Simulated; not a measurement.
# Preparing In2Si2O7 (C2/m) as a host crystal, part 3 of 3

Aim: the runs on the perfect crystal In2Si2O7 (C2/m) that a defect calculation needs first.

Plane-wave PAW DFT, PBEsol; relaxation of the host's cell and atoms; PAW set soft_1 (the session's first sound run).

So far. Step 3 (Dielectric tensors of the host): The principal values of the electronic dielectric tensor are 3.35, 3.50 and 3.70. The principal values of the static dielectric tensor are 8.22, 8.85 and 11.46.

## Step 5: Defect free supercell relaxed from displaced atoms

This step: plane-wave PAW DFT, PBEsol; relaxation of the defect-free supercell from random displacements, a test of the host's stability; PAW set soft_1.

The input, pristine.rattled/input.yaml:

```yaml
crystal:
  lattice:
    - [-1.0396428963, 8.6511673344, 4.6086642328]
    - [5.5928131146, 0.0, 4.6157465657]
    - [6.632456011, 8.6511673344, 0.0070823329]
  atoms:
    - { symbol: In, position: [0.3462119362, 0.6537880638, 0.3462119362] }
    - { symbol: In, position: [0.3462119362, 0.6537880638, 0.8462119362] }
    - { symbol: In, position: [0.8462119362, 0.1537880638, 0.3462119362] }
    - { symbol: In, position: [0.8462119362, 0.1537880638, 0.8462119362] }
    - { symbol: In, position: [0.1537880638, 0.8462119362, 0.1537880638] }
    - { symbol: In, position: [0.1537880638, 0.8462119362, 0.6537880638] }
    - { symbol: In, position: [0.6537880638, 0.3462119362, 0.1537880638] }
    - { symbol: In, position: [0.6537880638, 0.3462119362, 0.6537880638] }
    - { symbol: Si, position: [0.0939780633, 0.3157750578, 0.4060219367] }
    - { symbol: Si, position: [0.0939780633, 0.3157750578, 0.9060219367] }
    - { symbol: Si, position: [0.5939780633, 0.8157750578, 0.4060219367] }
    - { symbol: Si, position: [0.5939780633, 0.8157750578, 0.9060219367] }
    - { symbol: Si, position: [0.4060219367, 0.1842249422, 0.0939780633] }
    - { symbol: Si, position: [0.4060219367, 0.1842249422, 0.5939780633] }
    - { symbol: Si, position: [0.9060219367, 0.6842249422, 0.0939780633] }
    - { symbol: Si, position: [0.9060219367, 0.6842249422, 0.5939780633] }
    - { symbol: O, position: [0.4302205372, 0.3511800238, 0.41299829] }
    - { symbol: O, position: [0.4302205372, 0.3511800238, 0.91299829] }
    - { symbol: O, position: [0.9302205372, 0.8511800238, 0.41299829] }
    - { symbol: O, position: [0.9302205372, 0.8511800238, 0.91299829] }
    - { symbol: O, position: [0.41299829, 0.805601149, 0.4302205372] }
    - { symbol: O, position: [0.41299829, 0.805601149, 0.9302205372] }
    - { symbol: O, position: [0.91299829, 0.305601149, 0.4302205372] }
    - { symbol: O, position: [0.91299829, 0.305601149, 0.9302205372] }
    - { symbol: O, position: [0.0697794628, 0.1488199762, 0.08700171] }
    - { symbol: O, position: [0.0697794628, 0.1488199762, 0.58700171] }
    - { symbol: O, position: [0.5697794628, 0.6488199762, 0.08700171] }
    - { symbol: O, position: [0.5697794628, 0.6488199762, 0.58700171] }
    - { symbol: O, position: [0.08700171, 0.694398851, 0.0697794628] }
    - { symbol: O, position: [0.08700171, 0.694398851, 0.5697794628] }
    - { symbol: O, position: [0.58700171, 0.194398851, 0.0697794628] }
    - { symbol: O, position: [0.58700171, 0.194398851, 0.5697794628] }
    - { symbol: O, position: [0.25, 0.25, 0.25] }
    - { symbol: O, position: [0.25, 0.25, 0.75] }
    - { symbol: O, position: [0.75, 0.75, 0.25] }
    - { symbol: O, position: [0.75, 0.75, 0.75] }
    - { symbol: O, position: [0.3372671049, 0.9451536854, 0.1627328951] }
    - { symbol: O, position: [0.3372671049, 0.9451536854, 0.6627328951] }
    - { symbol: O, position: [0.8372671049, 0.4451536854, 0.1627328951] }
    - { symbol: O, position: [0.8372671049, 0.4451536854, 0.6627328951] }
    - { symbol: O, position: [0.1627328951, 0.5548463146, 0.3372671049] }
    - { symbol: O, position: [0.1627328951, 0.5548463146, 0.8372671049] }
    - { symbol: O, position: [0.6627328951, 0.0548463146, 0.3372671049] }
    - { symbol: O, position: [0.6627328951, 0.0548463146, 0.8372671049] }
basis:
  ecutwfc: 420
  xc_grid: 2
hamiltonian:
  xc: pbesol
  pseudopotentials: { kind: paw, paw: { folder: soft_1 }, xc_functional: pbe }
kpoints:
  mp_grid: { grid: [1, 1, 1] }
scf:
  occupations: { method: fermi_dirac, width: 0.01 }
  max_iter: 100
  lower_state_search: "off"
output:
  forces: true
relax:
  f_tol: 0.015
  max_steps: 120
  random_displacement: { amplitude: 0.06, seed: 4392 }
checkpoint:
  write: "../pristine.rattled.run"
  compress: false
  write_wavefunctions: false
  write_every: 100000
```

On the command line:

```
$ dft run input.yaml --threads 4 --pin off --max-ram 17899MiB --backend cpu --events-out ev --progress --plain --runs-dir out
```

Numbers of over 12 decimals in the logs are rounded to 6 here.

Log:

```text
[...]
Crystal: 44 atoms, lattice volume = 529.004 Å³
Basis set: ecut = 420 eV, 10349 PW (Γ), exchange–correlation on 144×100×150 points (8 copies of the dense FFT grid, shifted against one another)
Bands: 196, of which v1, the nominal top of the filled ones, is band 152 counted from 1 (151 counted from 0)
Symmetry: 1 space group operations
k-points: 1
[...]
SCF iter   1: F=—  HF=-64918.955168 eV  |F-HF|=—  |Δ(HF+E_count)|=         —  Δρ=9.06e-2  dr2=4.00e1  ethr=3.10e-3  ⟨swp⟩=6.0  Hψ=848  notcnv=0  defer=11
[...]
SCF iter   8: F=-64907.197185 eV  HF=-64907.197185 eV  |F-HF|=1.80e-7  |Δ(HF+E_count)|=   9.73e-6  Δρ=1.79e-5  dr2=1.12e-6  ethr=1.85e-9  ⟨swp⟩=4.0  Hψ=656  notcnv=0
SCF 1 converged in 8 iterations: F = -64907.197185 eV  dr2 = 1.12e-6
[...]
relax step   1: F+E_penalty+E_count = -64907.19718489 eV  Δ(F+E_penalty+E_count) = +0.000e0 eV  max|allowed force component| = 4.013e0 eV/Å  Δτ_max = 0.0000 Å  (8 SCF iters, dr2 threshold 5.63e-6 eV, accepted)
[...]
relax step   2: F+E_penalty+E_count = -64908.71385841 eV  Δ(F+E_penalty+E_count) = -1.517e0 eV  max|allowed force component| = 2.371e0 eV/Å  Δτ_max = 0.0850 Å  (7 SCF iters, dr2 threshold 1.00e-4 eV, accepted)
relax step   3: F+E_penalty+E_count = -64909.37644906 eV  Δ(F+E_penalty+E_count) = -6.626e-1 eV  max|allowed force component| = 9.678e-2 eV/Å  Δτ_max = 0.0618 Å  (6 SCF iters, dr2 threshold 1.00e-4 eV, accepted)
relax step   4: F+E_penalty+E_count = -64909.38341738 eV  Δ(F+E_penalty+E_count) = -6.968e-3 eV  max|allowed force component| = 7.107e-3 eV/Å  Δτ_max = 0.0300 Å  (7 SCF iters, dr2 threshold 5.85e-7 eV, accepted)
[...]
SCF iter   2: F=-64909.383417 eV  HF=-64909.383417 eV  |F-HF|=2.34e-8  |Δ(HF+E_count)|=   7.31e-5  Δρ=1.81e-6  dr2=2.15e-8  ethr=1.81e-11  ⟨swp⟩=4.0  Hψ=569  notcnv=0
SCF 5 converged in 2 iterations: F = -64909.383417 eV  dr2 = 2.15e-8
relax step   5: F+E_penalty+E_count = -64909.38341739 eV  Δ(F+E_penalty+E_count) = -1.061e-8 eV  max|allowed force component| = 7.097e-3 eV/Å  Δτ_max = 0.0000 Å  (2 SCF iters, accepted)
SCF converged after 2 iterations
Free energy (F): -64909.383417 eV
[...]
Internal energy: -64909.383417 eV  (E = F + TS)
E sigma→0 (E₀):  -64909.383417 eV
Fermi energy:    7.708447 eV
[...]
--- Forces (eV/Å), atoms counted from 1 ---
  atom   1  In     0.00029120    -0.00015205     0.00126001
  atom   2  In     0.00182755     0.00039254     0.00156441
  atom   3  In    -0.00163628     0.00058096     0.00082253
  atom   4  In     0.00089687     0.00113901    -0.00033250
  atom   5  In    -0.00014971    -0.00034676     0.00001371
  atom   6  In    -0.00012886    -0.00140470    -0.00170471
  atom   7  In     0.00170431     0.00021422     0.00119287
  atom   8  In     0.00068310    -0.00020714     0.00035687
  atom   9  Si    -0.00293113     0.00037651     0.00155043
  atom  10  Si     0.00017280    -0.00103493    -0.00709681
  atom  11  Si    -0.00163810    -0.00180760    -0.00214464
  atom  12  Si    -0.00269477     0.00611203    -0.00452663
  atom  13  Si     0.00335502     0.00095376     0.00118498
  atom  14  Si     0.00279800     0.00051557     0.00369767
  atom  15  Si    -0.00153863     0.00156794     0.00571576
  atom  16  Si     0.00390037    -0.00304803     0.00499675
  atom  17  O     -0.00035848    -0.00047563    -0.00087527
  atom  18  O     -0.00371589    -0.00106844     0.00017369
  atom  19  O     -0.00267141    -0.00008193    -0.00243993
  atom  20  O     -0.00318032    -0.00193500    -0.00037675
  atom  21  O      0.00327345    -0.00035946     0.00164263
  atom  22  O      0.00133409    -0.00131758     0.00164507
  atom  23  O      0.00064279    -0.00045586     0.00218136
  atom  24  O      0.00056951    -0.00082928    -0.00059850
  atom  25  O      0.00077859     0.00099423     0.00141992
  atom  26  O      0.00274521     0.00145842    -0.00082454
  atom  27  O      0.00278305    -0.00013204     0.00243828
  atom  28  O      0.00028103     0.00095377    -0.00058704
  atom  29  O     -0.00088650    -0.00271722    -0.00102976
  atom  30  O     -0.00324438     0.00082821    -0.00147048
  atom  31  O     -0.00028704     0.00127805    -0.00120065
  atom  32  O     -0.00188007     0.00268907    -0.00133436
  atom  33  O     -0.00089013     0.00073793     0.00041841
  atom  34  O     -0.00164464     0.00039781     0.00142082
  atom  35  O      0.00122757    -0.00378378    -0.00267693
  atom  36  O     -0.00039902    -0.00210497    -0.00123992
  atom  37  O     -0.00559383     0.00116234     0.00092160
  atom  38  O      0.00045873     0.00112331     0.00005787
  atom  39  O     -0.00129340     0.00040921    -0.00318589
  atom  40  O     -0.00265943    -0.00024529    -0.00136008
  atom  41  O      0.00348565    -0.00010311    -0.00094733
  atom  42  O      0.00139961     0.00220422     0.00042932
  atom  43  O      0.00309756    -0.00020737    -0.00104249
  atom  44  O      0.00171754    -0.00226156     0.00188530
  max |Σ_I F_I| component: 9.35e-6 eV/Å
--- Relaxed structure (5 steps of the walk, 5 accepted, 0 SCFs on fresh bases) ---
  F+E_penalty+E_count = -64909.38341739 eV   max|allowed force component| = 7.097e-3 eV/Å
  atoms:
    - { symbol: In, position: [0.346064, 0.652684, 0.346421] }
    - { symbol: In, position: [0.346056, 0.652691, 0.846454] }
    - { symbol: In, position: [0.846027, 0.152790, 0.346434] }
    - { symbol: In, position: [0.846077, 0.152766, 0.846418] }
    - { symbol: In, position: [0.153823, 0.844955, 0.154234] }
    - { symbol: In, position: [0.153918, 0.844972, 0.654176] }
    - { symbol: In, position: [0.653869, 0.344959, 0.154170] }
    - { symbol: In, position: [0.653817, 0.344957, 0.654261] }
    - { symbol: Si, position: [0.093708, 0.314233, 0.406547] }
    - { symbol: Si, position: [0.093768, 0.314293, 0.906461] }
    - { symbol: Si, position: [0.593852, 0.814231, 0.406550] }
    - { symbol: Si, position: [0.593784, 0.814306, 0.906483] }
    - { symbol: Si, position: [0.406092, 0.183400, 0.094171] }
    - { symbol: Si, position: [0.406110, 0.183419, 0.594105] }
    - { symbol: Si, position: [0.906207, 0.683415, 0.094184] }
    - { symbol: Si, position: [0.906200, 0.683463, 0.594130] }
    - { symbol: O, position: [0.430239, 0.350670, 0.413408] }
    - { symbol: O, position: [0.430184, 0.350686, 0.913504] }
    - { symbol: O, position: [0.930288, 0.850824, 0.413462] }
    - { symbol: O, position: [0.930308, 0.850823, 0.913534] }
    - { symbol: O, position: [0.413252, 0.803347, 0.430571] }
    - { symbol: O, position: [0.413136, 0.803562, 0.930566] }
    - { symbol: O, position: [0.912982, 0.303464, 0.430742] }
    - { symbol: O, position: [0.913060, 0.303667, 0.930578] }
    - { symbol: O, position: [0.069616, 0.146958, 0.087162] }
    - { symbol: O, position: [0.069649, 0.146931, 0.587199] }
    - { symbol: O, position: [0.569632, 0.646941, 0.087187] }
    - { symbol: O, position: [0.569694, 0.647025, 0.587275] }
    - { symbol: O, position: [0.086952, 0.693977, 0.070038] }
    - { symbol: O, position: [0.086909, 0.694202, 0.569976] }
    - { symbol: O, position: [0.586784, 0.194152, 0.070036] }
    - { symbol: O, position: [0.586761, 0.194313, 0.569993] }
    - { symbol: O, position: [0.249870, 0.248843, 0.250338] }
    - { symbol: O, position: [0.249811, 0.248751, 0.750315] }
    - { symbol: O, position: [0.750277, 0.748744, 0.250489] }
    - { symbol: O, position: [0.750128, 0.748965, 0.750303] }
    - { symbol: O, position: [0.338346, 0.944425, 0.161916] }
    - { symbol: O, position: [0.338549, 0.944406, 0.661719] }
    - { symbol: O, position: [0.838492, 0.444510, 0.161769] }
    - { symbol: O, position: [0.838452, 0.444502, 0.661845] }
    - { symbol: O, position: [0.161418, 0.553217, 0.338841] }
    - { symbol: O, position: [0.161494, 0.553260, 0.838745] }
    - { symbol: O, position: [0.661491, 0.053281, 0.338787] }
    - { symbol: O, position: [0.661384, 0.053266, 0.838924] }
```

The job ended after 11 s (4 threads of Arm Neoverse V1, shared host; peak memory 0.69 GiB).

Relaxation path:

| step | energy less that of the first step (eV) | largest force component (eV/Å) |
| --- | --- | --- |
| 1 | 0.0000 | 4.0130 |
| 2 | -1.5167 | 2.3710 |
| 3 | -2.1793 | 0.0968 |
| 4 | -2.1862 | 0.0071 |
| 5 | -2.1862 | 0.0071 |

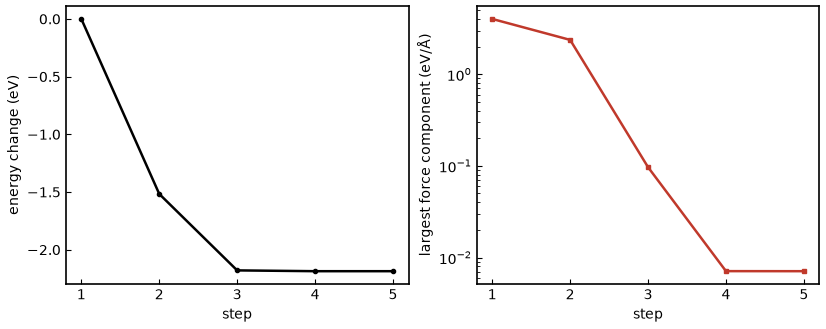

Energy and largest force along the relaxation.

The atoms that moved most (Å, from the sites as typed, ahead of the random displacement, the mean shift of all atoms taken out):

```
atom      dx     dy      dz  length
 O38  -0.008  0.000   0.008   0.011
 O44   0.008  0.000  -0.008   0.011
 O39  -0.007  0.000   0.008   0.011
 O41   0.007  0.000  -0.008   0.011
 O40  -0.007  0.000   0.008   0.010
 O43   0.007  0.000  -0.007   0.010
 O42   0.006  0.000  -0.008   0.010
 O37  -0.006  0.000   0.007   0.010
```

The relaxation ends 50 meV an atom lower than the displaced start, with a largest force component of 0.0071 eV/Å.

## Step 6: Host on a dense mesh

This step: plane-wave PAW DFT, PBEsol; single point of the defect-free host, a test of the k-point sampling; PAW set soft_1.

System of this step: In2Si2O7 (C2/m). The structure is monoclinic, space group C2/m (No. 12). The conventional cell has a = 6.632 Å, b = 8.651 Å, c = 4.724 Å, α = 90.00°, β = 102.65°, γ = 90.00°. Nearest to In lie 6 O at 2.12 to 2.24 Å. Nearest to Si lie 4 O at 1.62 to 1.64 Å. Nearest to O lie 1 Si at 1.64 Å and 2 In at 2.12 to 2.24 Å. O has 2 Si at 1.62 Å nearest. Nearest to O lie 1 Si at 1.63 Å and 2 In at 2.16 Å. Farther neighbours and most contacts between anions are not listed.

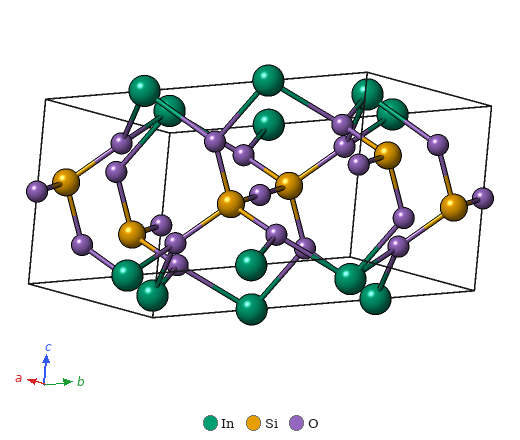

The cell of this step (indium teal, silicon orange, oxygen purple). Some periodic images of atoms are drawn too.

The input, dense/input.yaml:

```yaml
crystal:
  lattice:
    - [3.3162280055, -4.3255836672, 0.0035411664]
    - [3.3162280055, 4.3255836672, 0.0035411664]
    - [-1.0396428963, 0.0, 4.6086642328]
  atoms:
    - { symbol: In, position: [0.3075761275, 0.6924238725, 0.0] }
    - { symbol: In, position: [0.6924238725, 0.3075761275, 0.0] }
    - { symbol: Si, position: [0.2217969945, 0.2217969945, 0.4097531211] }
    - { symbol: Si, position: [0.7782030055, 0.7782030055, 0.5902468789] }
    - { symbol: O, position: [0.9209594865, 0.607397141, 0.781400561] }
    - { symbol: O, position: [0.392602859, 0.0790405135, 0.218599439] }
    - { symbol: O, position: [0.0790405135, 0.392602859, 0.218599439] }
    - { symbol: O, position: [0.607397141, 0.9209594865, 0.781400561] }
    - { symbol: O, position: [0.0, 0.0, 0.5] }
    - { symbol: O, position: [0.6078865805, 0.6078865805, 0.2824207903] }
    - { symbol: O, position: [0.3921134195, 0.3921134195, 0.7175792097] }
basis:
  ecutwfc: 420
  xc_grid: 2
hamiltonian:
  xc: pbesol
  pseudopotentials: { kind: paw, paw: { folder: soft_1 }, xc_functional: pbe }
kpoints:
  mp_grid: { grid: [6, 6, 6] }
scf:
  occupations: { method: fermi_dirac, width: 0.01 }
  max_iter: 100
  lower_state_search: "off"
checkpoint:
  write: "../dense.run"
  compress: false
  write_wavefunctions: false
  write_every: 100000
```

Log:

```text
[...]
Crystal: 11 atoms, lattice volume = 132.251 Å³
Basis set: ecut = 420 eV, 2579 PW (Γ), exchange–correlation on 80×80×64 points (8 copies of the dense FFT grid, shifted against one another)
Bands: 49, of which v1, the nominal top of the filled ones, is band 38 counted from 1 (37 counted from 0)
Symmetry: 4 space group operations
[...]
k-points: 68 of 216
[...]
SCF iter   1: F=—  HF=-16230.273815 eV  |F-HF|=—  |Δ(HF+E_count)|=         —  Δρ=8.90e-2  dr2=9.70e0  ethr=3.10e-3  ⟨swp⟩=6.2  Hψ=14755  notcnv=0  defer=22
[...]
SCF iter  10: F=-16227.419849 eV  HF=-16227.419849 eV  |F-HF|=2.25e-8  |Δ(HF+E_count)|=   3.86e-7  Δρ=4.26e-6  dr2=1.80e-8  ethr=1.32e-10  ⟨swp⟩=3.0  Hψ=7364  notcnv=0
SCF 1 converged in 10 iterations: F = -16227.419849 eV  dr2 = 1.80e-8
[...]
SCF converged after 10 iterations
Free energy (F): -16227.419849 eV
[...]
Internal energy: -16227.419849 eV  (E = F + TS)
E sigma→0 (E₀):  -16227.419849 eV
Fermi energy:    7.708824 eV
[...]
```

Run time: 7.3 s. Hardware: 4 threads; peak memory 0.64 GiB; 28 s of CPU time.

## Step 7: Defect free supercell at the zone centre

System of this step: In2Si2O7 (C2/m). The cell holds 44 atoms: 8 In, 8 Si and 28 O. Cell: a = 9.857 Å, b = 7.252 Å, c = 10.901 Å, α = 62.0°, β = 50.8°, γ = 77.5°.

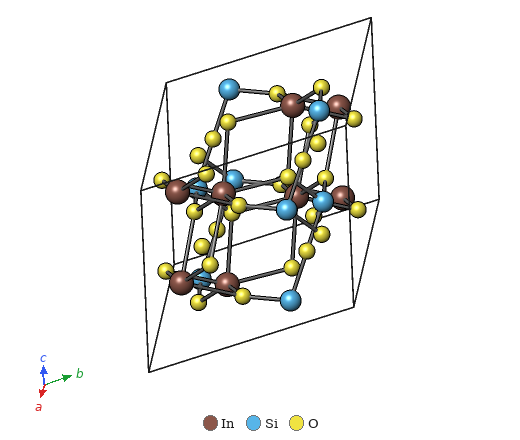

The cell of this step (indium brown, silicon blue, oxygen yellow). Bonds to atoms that aren't drawn are left out.

pristine.sampling_gamma/input.yaml, as its differences from pristine.rattled/input.yaml of step 5:

```diff
@@ -62,10 +62,4 @@
   lower_state_search: "off"
-output:
-  forces: true
-relax:
-  f_tol: 0.015
-  max_steps: 120
-  random_displacement: { amplitude: 0.06, seed: 4392 }
 checkpoint:
-  write: "../pristine.rattled.run"
+  write: "../pristine.sampling_gamma.run"
   compress: false
```

Log:

```text
[...]
Crystal: 44 atoms, lattice volume = 529.004 Å³
Basis set: ecut = 420 eV, 10349 PW (Γ), exchange–correlation on 144×100×150 points (8 copies of the dense FFT grid, shifted against one another)
Bands: 196, of which v1, the nominal top of the filled ones, is band 152 counted from 1 (151 counted from 0)
Symmetry: 16 space group operations
[...]
k-points: 1
[...]
SCF iter   1: F=—  HF=-64920.829728 eV  |F-HF|=—  |Δ(HF+E_count)|=         —  Δρ=8.92e-2  dr2=3.90e1  ethr=3.10e-3  ⟨swp⟩=5.0  Hψ=790  notcnv=0  defer=24
[...]
SCF iter   9: F=-64909.378137 eV  HF=-64909.378137 eV  |F-HF|=6.85e-8  |Δ(HF+E_count)|=   7.27e-7  Δρ=2.84e-6  dr2=4.64e-8  ethr=3.29e-11  ⟨swp⟩=4.0  Hψ=487  notcnv=0
SCF 1 converged in 9 iterations: F = -64909.378137 eV  dr2 = 4.64e-8
[...]
SCF converged after 9 iterations
Free energy (F): -64909.378137 eV
[...]
Internal energy: -64909.378137 eV  (E = F + TS)
E sigma→0 (E₀):  -64909.378137 eV
Fermi energy:    7.703455 eV
[...]
```

Elapsed: 2.5 s, on 4 threads; peak memory 0.68 GiB.

## Step 8: What came out

```yaml
primitive_cell_vectors_lengths: 5.451, 5.451, 4.724 Å
electronic_dielectric_constant: principal values (3.35, 3.50, 3.70)
static_dielectric_constant: principal values (8.22, 8.85, 11.46)
gap_on_the_k_mesh_of_the_response_run_pbesol: 2.87 eV
supercell_relaxed_in_its_symmetry_less_the_displaced_and_relaxed_one: 0.000 eV
energy_an_atom_at_the_zone_centre_alone_less_that_on_the_dense_mesh: 0.007 eV
```

In words: Step 4: From the first step to the last the energy fell by 0.005 eV, and the largest move was 0.011 Å (O43 and 7 other atoms alike). Step 5: The energy fell by 2.186 eV from the randomly displaced start; against the sites as typed, O38 ends farthest off, by 0.01 Å, once the mean shift is taken out. The displaced cell ends within 0.01 eV of the symmetric one relaxed in its symmetry, so no lower structure shows in this supercell. The k-mesh can miss the band edges, so this gap is an upper bound at this level. All at zero temperature.

[Logs are printed without paths, hosts, clocks, repeated set-up lines and the standing remarks that a program may print on its own settings, such as how far it seeks lower states.]

[Hosts, paths, dates, database ids (printed as entryN), source tags and the programs' standing remarks are cut or masked in the printed files.]

[Runs of the host that timed out are not shown.]

[For some hosts the program warned that the k-mesh of the response run may be too coarse for force constants and the static dielectric constant; such warnings are not always shown.]
